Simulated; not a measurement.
# Field-gradient calculation of SiO2 (part 1 of 2)

System: SiO2 (12 atoms in the cell).
Method: DFT, PBE, plane waves, PAW, spin-polarised.

The structure derives from a Materials Project entry. Figures and captions count atoms from 1; the log counts them from 0 in places.

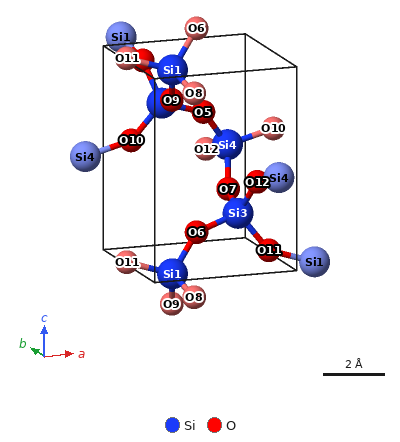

The structure as given in the input (ball-and-stick view of the cell of the calculation, seen slightly off an axis; neighbours outside the cell are drawn fainter; atoms are numbered from 1 in the order of the input).

Input file:
```yaml
crystal:
  lattice:
    - [4.97558882, 0.0, 0.0]
    - [0.0, 4.97558882, 0.0]
    - [0.0, 0.0, 6.90088944]
  atoms:
    - { symbol: Si, position: [0.19675344, 0.19675344, 0.0] }
    - { symbol: Si, position: [0.30324656, 0.69675344, 0.75] }
    - { symbol: Si, position: [0.69675344, 0.30324656, 0.25] }
    - { symbol: Si, position: [0.80324656, 0.80324656, 0.5] }
    - { symbol: O, position: [0.61038707, 0.73824237, 0.68204156] }
    - { symbol: O, position: [0.38961293, 0.26175763, 0.18204156] }
    - { symbol: O, position: [0.73824237, 0.61038707, 0.31795844] }
    - { symbol: O, position: [0.23824237, 0.88961293, 0.93204156] }
    - { symbol: O, position: [0.26175763, 0.38961293, 0.81795844] }
    - { symbol: O, position: [0.11038707, 0.76175763, 0.56795844] }
    - { symbol: O, position: [0.88961293, 0.23824237, 0.06795844] }
    - { symbol: O, position: [0.76175763, 0.11038707, 0.43204156] }
kpoints:
  mp_grid: { grid: [5, 5, 4] }
scf:
  occupations: { method: fermi_dirac, width: 0.02 }
hamiltonian:
  xc: pbe
  pseudopotentials: { kind: paw, frozen_core: stored }
output:
  forces: true
  stress: true
  populations: true
  efg: { quadrupole_moments_barn: { O: -0.02558 } }
  write_density: true
  write_potential: true
  elf: true
  volumetric_format: npy
magnetization:
  spin_polarized: true
```

Machine: 1 thread of AMD EPYC (Zen 4), 64 GiB of memory available, shared host.

Command:
```bash
dft run input.yaml --threads 1 --pin off --max-ram 3072MiB --backend cpu --events-out ev --progress --plain --runs-dir out
```

Log:
```
Engine: dft, x86_64-unknown-linux-gnu
Pseudopotentials: kind: paw
Pseudopotential: Si, paw, valence charge 4, recommended cutoff 420 eV (normal), Si.paw
Pseudopotential: O, paw, valence charge 6, recommended cutoff 420 eV (normal), O.paw
Functional definition: PBE
  parameter kappa = 0.804
  parameter beta = 0.06672455060314922
  exchange = pbe_x(kappa = kappa, mu = beta*pi^2/3)
  correlation = pbe_c(beta = beta)
Crystal: 12 atoms, lattice volume = 170.842 Å³
Basis set: ecut = 420 eV, 3355 PW (Γ), exchange–correlation on 72×72×96 points (8 copies of the dense FFT grid, shifted against one another)
Bands: 44, of which v1, the nominal top of the filled ones, is band 32 counted from 1 (31 counted from 0)
Symmetry: 8 space group operations
Space group: P43212 (ITA 96), of the structure as read, at distance tolerance 5.5e-5 Å
k-points: 18 of 100 (time reversal used)
Non-local potential: Si, projectors of the file, l = 0: 2, l = 1: 2, l = 2: 2
Non-local potential: O, projectors of the file, l = 0: 2, l = 1: 2, l = 2: 1
PAW form: soft (Blöchl's): semilocal exchange-correlation on the pseudo side does not see the compensation charge
PAW one-centre angular grid: Si, 110 points (default); XC on 64 Gauss nodes
PAW one-centre angular grid: O, 110 points (default); XC on 64 Gauss nodes
Initial density: superposition of atomic densities (chi_scale 0.1, normalization cell, long waves kept (reshape's long-wave potential 0.00 eV rms))
Initial wavefunctions: pseudopotential atomic-orbital guess
Functional: x = pbe(κ = 0.804, μ = 0.2195149727645171), c = pbe(β = 0.06672455060314922)
SCF iter   1: F=—  HF=-7103.459876 eV  |F-HF|=—  |Δ(HF+E_count)|=         —  Δρ=6.25e-2 (↑6.25e-2 ↓6.25e-2)  dr2=2.44e1  dr2_m=0.00e0  M=0.000 μB ∫|m|=0.000 μB  β_m=0.30  ethr=3.10e-3  ⟨swp⟩=6.2  Hψ=3630  notcnv=0  defer=21
preconditioner: auto → Resta (q_TF=auto, 2.316 Å⁻¹)  ε∞=2.6  [insulator: Δε(μ)=7.335 eV  Ē_g=18.070 eV  σ=0.020 eV  W_gap=1.00  n_scr=36 (ndim 8)  ℏωp=22.7 eV  f_vac=0.102  D(μ)=0.00/eV (n_scr^D=0)  ε∞_Penn≈2.6]
spin=Collinear: Resta preconditioning applied to the charge; magnetization (m = ρ↑ − ρ↓) channel mixes plain (no charge-response kernel on spin).
SCF iter   2: F=—  HF=-7097.389135 eV  |F-HF|=—  |Δ(HF+E_count)|=    6.07e0  Δρ=2.77e-2 (↑2.77e-2 ↓2.77e-2)  dr2=4.99e0  dr2_m=0.00e0  M=0.000 μB ∫|m|=0.000 μB  β_m=0.41  ethr=3.10e-3  ⟨swp⟩=3.0  Hψ=1740  notcnv=0  defer=97
SCF iter   3: F=—  HF=-7096.271526 eV  |F-HF|=—  |Δ(HF+E_count)|=    1.12e0  Δρ=1.25e-2 (↑1.25e-2 ↓1.25e-2)  dr2=5.24e-1  dr2_m=0.00e0  M=0.000 μB ∫|m|=0.000 μB  β_m=0.69  ethr=3.10e-3  ⟨swp⟩=3.1  Hψ=1452  notcnv=0  defer=97
SCF iter   4: F=—  HF=-7096.282766 eV  |F-HF|=—  |Δ(HF+E_count)|=   1.12e-2  Δρ=8.51e-4 (↑8.51e-4 ↓8.51e-4)  dr2=6.80e-3  dr2_m=0.00e0  M=0.000 μB ∫|m|=0.000 μB  β_m=0.85  ethr=8.18e-4  ⟨swp⟩=3.8  Hψ=1414  notcnv=0  defer=97
SCF iter   5: F=—  HF=-7096.288746 eV  |F-HF|=—  |Δ(HF+E_count)|=   5.98e-3  Δρ=2.90e-4 (↑2.90e-4 ↓2.90e-4)  dr2=5.11e-4  dr2_m=0.00e0  M=0.000 μB ∫|m|=0.000 μB  β_m=0.92  ethr=1.06e-5  ⟨swp⟩=2.4  Hψ=1358  notcnv=0  defer=96
SCF iter   6: F=—  HF=-7096.289662 eV  |F-HF|=—  |Δ(HF+E_count)|=   9.16e-4  Δρ=2.96e-5 (↑2.96e-5 ↓2.96e-5)  dr2=6.04e-6  dr2_m=0.00e0  M=0.000 μB ∫|m|=0.000 μB  β_m=0.96  ethr=7.99e-7  ⟨swp⟩=2.0  Hψ=1246  notcnv=0  defer=96
SCF iter   7: F=—  HF=-7096.289623 eV  |F-HF|=—  |Δ(HF+E_count)|=   3.86e-5  Δρ=5.94e-6 (↑5.94e-6 ↓5.94e-6)  dr2=2.35e-7  dr2_m=0.00e0  M=0.000 μB ∫|m|=0.000 μB  β_m=0.98  ethr=9.44e-9  ⟨swp⟩=2.0  Hψ=1268  notcnv=0  defer=96
SCF iter   8: F=-7096.289624 eV  HF=-7096.289624 eV  |F-HF|=1.65e-8  |Δ(HF+E_count)|=   6.31e-7  Δρ=1.16e-6 (↑1.16e-6 ↓1.16e-6)  dr2=7.18e-9  dr2_m=0.00e0  M=0.000 μB ∫|m|=0.000 μB  ethr=1.56e-10  ⟨swp⟩=18.5  Hψ=6554  notcnv=0
SCF 1 converged in 8 iterations: F = -7096.289624 eV  dr2 = 7.18e-9
  greatest PAW one-centre occupation: 0.862 electrons in one spin orbital (limit 2), on the O atom at site 10 (counted from 0), in its partial waves of l = 0
```

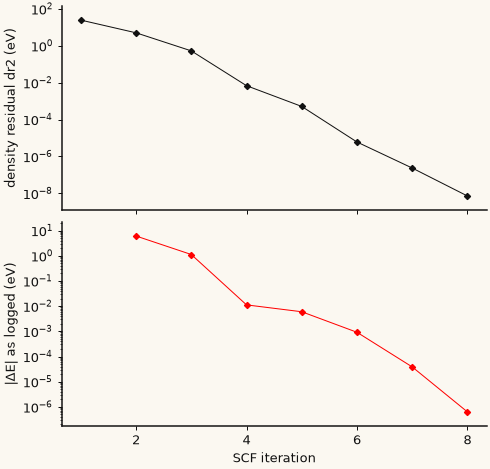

Convergence of the self-consistent field: density residual dr2 and size of the energy change against the SCF iteration. The residual falls at every step.

```
SCF converged after 8 iterations
Magnetization: 0.0000 μB (32.0000 up, 32.0000 down)
Absolute magnetization: 0.0000 μB (∫|ρ↑−ρ↓|)
Spin contamination: 0.0000 ħ² per cell (⟨S²⟩ above its minimum at these occupations)
Per-site moments (μB) at R_I (Å): [(0.0, 0.664875352191706), (0.0, 0.6648753521917057), (0.0, 0.6648753521917058), (0.0, 0.664875352191706), (0.0, 0.664875352191706), (0.0, 0.6648753521917058), (0.0, 0.664875352191706), (0.0, 0.664875352191706), (0.0, 0.6648753521917057), (0.0, 0.664875352191706), (0.0, 0.664875352191706), (0.0, 0.664875352191706)]
Free energy (F): -7096.289624 eV
Harris-Foulkes:  -7096.289624 eV  (|F-HF|=1.65e-8)
Internal energy: -7096.289624 eV  (E = F + TS)
E sigma→0 (E₀):  -7096.289624 eV
Fermi energy:    4.313638 eV
--- Per-component energies (eV) ---
  E_band       = -349.825617
  E_kinetic    = 1612.362338
  E_local      = -4465.117892  (includes V_loc(G=0)·N_el)
  E_nonlocal   = 481.512953
  E_hartree    = 1638.667258
  E_xc         = -817.570263
  E_vxc        = -948.982919  (∫ρ·V_xc dr)
  E_paw        = -3325.516200  (= ΣΔE_a)
  E_vpaw       = -306.953323  (= ΣTr[D̂ρ^β])
  E_aug_tail   = 0.020866  (compensation charges beyond the density's cutoff)
  E_ewald      = -2220.648685
  E_smearing   = -0.000000  (= −TS)
  E_closure    = 0.000000  (closes the sum)
  Σ components = -7096.289624   (vs F -7096.289624, Δ=0.00e0)
--- Forces (eV/Å), atoms counted from 1 ---
  atom   1  Si     0.04300514     0.04300514     0.00000000
  atom   2  Si    -0.04300514     0.04300514     0.00000000
  atom   3  Si     0.04300514    -0.04300514     0.00000000
  atom   4  Si    -0.04300514    -0.04300514     0.00000000
  atom   5  O      0.15788932    -0.04243190     0.22447515
  atom   6  O     -0.15788932     0.04243190     0.22447515
  atom   7  O     -0.04243190     0.15788932    -0.22447515
  atom   8  O     -0.04243190    -0.15788932     0.22447515
  atom   9  O      0.04243190    -0.15788932    -0.22447515
  atom  10  O      0.15788932     0.04243190    -0.22447515
  atom  11  O     -0.15788932    -0.04243190    -0.22447515
  atom  12  O      0.04243190     0.15788932     0.22447515
  max |Σ_I F_I| component: 8.33e-17 eV/Å
--- Stress (GPa, compression-positive) ---
        4.700577       0.000000       0.000000
        0.000000       4.700577       0.000000
        0.000000       0.000000       4.901023
  P = ⅓ Tr σ = 4.7674 GPa (47.674 kbar)
--- PAW observables at the nuclei: V_zz in 10²¹ V/m², potentials from the cell's mean, atoms counted from 1 ---
  atom   1  Si V_zz =    -0.366969   η = 0.9519   by run symmetry: allowed
            electrostatic potential = -1353.771357 V   contact ρ = 12801.272736 e/Å³   contact ρ_s (e/Å³): all electrons +0.000000, valence +0.000000
  atom   2  Si V_zz =    -0.366969   η = 0.9519   by run symmetry: allowed
            electrostatic potential = -1353.771357 V   contact ρ = 12801.272736 e/Å³   contact ρ_s (e/Å³): all electrons +0.000000, valence +0.000000
  atom   3  Si V_zz =    -0.366969   η = 0.9519   by run symmetry: allowed
            electrostatic potential = -1353.771357 V   contact ρ = 12801.272736 e/Å³   contact ρ_s (e/Å³): all electrons +0.000000, valence +0.000000
  atom   4  Si V_zz =    -0.366969   η = 0.9519   by run symmetry: allowed
            electrostatic potential = -1353.771357 V   contact ρ = 12801.272736 e/Å³   contact ρ_s (e/Å³): all electrons +0.000000, valence +0.000000
  atom   5  O  V_zz =    +9.554860   η = 0.1670   by run symmetry: allowed   C_q = -5.9099 MHz
            electrostatic potential = -618.080781 V   contact ρ = 2153.536922 e/Å³   contact ρ_s (e/Å³): all electrons -0.000000, valence +0.000000
  atom   6  O  V_zz =    +9.554860   η = 0.1670   by run symmetry: allowed   C_q = -5.9099 MHz
            electrostatic potential = -618.080781 V   contact ρ = 2153.536922 e/Å³   contact ρ_s (e/Å³): all electrons -0.000000, valence +0.000000
  atom   7  O  V_zz =    +9.554860   η = 0.1670   by run symmetry: allowed   C_q = -5.9099 MHz
            electrostatic potential = -618.080781 V   contact ρ = 2153.536922 e/Å³   contact ρ_s (e/Å³): all electrons -0.000000, valence +0.000000
  atom   8  O  V_zz =    +9.554860   η = 0.1670   by run symmetry: allowed   C_q = -5.9099 MHz
            electrostatic potential = -618.080781 V   contact ρ = 2153.536922 e/Å³   contact ρ_s (e/Å³): all electrons -0.000000, valence +0.000000
  atom   9  O  V_zz =    +9.554860   η = 0.1670   by run symmetry: allowed   C_q = -5.9099 MHz
            electrostatic potential = -618.080781 V   contact ρ = 2153.536922 e/Å³   contact ρ_s (e/Å³): all electrons -0.000000, valence +0.000000
  atom  10  O  V_zz =    +9.554860   η = 0.1670   by run symmetry: allowed   C_q = -5.9099 MHz
            electrostatic potential = -618.080781 V   contact ρ = 2153.536922 e/Å³   contact ρ_s (e/Å³): all electrons -0.000000, valence +0.000000
  atom  11  O  V_zz =    +9.554860   η = 0.1670   by run symmetry: allowed   C_q = -5.9099 MHz
            electrostatic potential = -618.080781 V   contact ρ = 2153.536922 e/Å³   contact ρ_s (e/Å³): all electrons -0.000000, valence +0.000000
  atom  12  O  V_zz =    +9.554860   η = 0.1670   by run symmetry: allowed   C_q = -5.9099 MHz
            electrostatic potential = -618.080781 V   contact ρ = 2153.536922 e/Å³   contact ρ_s (e/Å³): all electrons -0.000000, valence +0.000000
--- Band table (eV; the first three rows and the last of 36) ---
  k-point 0 ↑: bands = ["-18.0008", "-17.0924", "-17.0924", "-15.9271", "-15.8813", "-15.8810", "-15.8695", "-15.8695", "-8.0049", "-5.9000", "-5.9000", "-4.3213", "-4.2055", "-4.2055", "-3.7166", "-3.5448", "-1.5263", "-1.4998", "-1.4998", "-0.9370", "-0.8209", "-0.5317", "-0.3144", "-0.2894", "-0.2894", "0.1538", "0.1538", "0.1677", "0.7622", "1.1348", "1.1348", "1.4486", "7.1780", "10.2891", "10.2891", "10.7718", "10.7718", "11.1083", "11.5832", "12.5179", "12.6091", "12.6091", "12.8839", "13.0400"]
  k-point 1 ↑: bands = ["-17.9370", "-17.4601", "-16.6899", "-16.0316", "-15.8798", "-15.8790", "-15.8724", "-15.8699", "-7.8290", "-6.6588", "-5.2051", "-4.4111", "-4.1831", "-4.0918", "-3.8220", "-3.6464", "-1.4659", "-1.4644", "-1.3798", "-0.8905", "-0.7566", "-0.5116", "-0.4706", "-0.3865", "-0.3242", "-0.2041", "0.3026", "0.5875", "0.8048", "0.9332", "1.1107", "1.3361", "7.5329", "9.5645", "10.4864", "10.8601", "11.1446", "11.2292", "11.3813", "12.3232", "12.3820", "12.7400", "12.7689", "12.8655"]
  k-point 2 ↑: bands = ["-17.7511", "-17.7511", "-16.3111", "-16.3111", "-15.8766", "-15.8766", "-15.8739", "-15.8739", "-7.3450", "-7.3450", "-4.6953", "-4.6953", "-4.0303", "-4.0303", "-3.8763", "-3.8763", "-1.4146", "-1.4146", "-1.0766", "-1.0766", "-0.6165", "-0.6165", "-0.4291", "-0.4291", "-0.4253", "-0.4253", "0.5960", "0.5960", "0.9013", "0.9013", "1.0608", "1.0608", "8.4427", "8.4427", "10.8883", "10.8883", "11.2015", "11.2015", "11.9186", "11.9186", "12.0795", "12.0795", "13.0293", "13.0293"]
  k-point 17 ↓: bands = ["-17.2767", "-17.2767", "-16.8326", "-16.8326", "-15.9400", "-15.9400", "-15.9372", "-15.9372", "-6.3797", "-6.3797", "-5.4883", "-5.4883", "-3.6610", "-3.6610", "-3.6066", "-3.6066", "-1.6725", "-1.6725", "-1.3000", "-1.3000", "-0.9893", "-0.9893", "-0.5153", "-0.5153", "0.0661", "0.0661", "0.1162", "0.1162", "0.6600", "0.6600", "1.0372", "1.0372", "10.2165", "10.2165", "10.8036", "10.8036", "11.2891", "11.2891", "11.4126", "11.4126", "11.6896", "11.6896", "12.2457", "12.2457"]
--- Löwdin populations: 12 sites ---
  site symbol       q [e]    m [muB]
     0     Si      2.1896     0.0000
     1     Si      2.1896     0.0000
     2     Si      2.1896     0.0000
     3     Si      2.1896     0.0000
     4      O      6.7956     0.0000
     5      O      6.7956     0.0000
     6      O      6.7956     0.0000
     7      O      6.7956     0.0000
     8      O      6.7956     0.0000
     9      O      6.7956     0.0000
    10      O      6.7956     0.0000
    11      O      6.7956     0.0000
  spilling = 0.013695 (of n_electrons = 64.000000)
```

The run behind this (12 atoms in its input) needed 11 s of wall time on one thread of AMD EPYC 9R14 (Zen 4). The machine was shared with other jobs. The program was a development build.
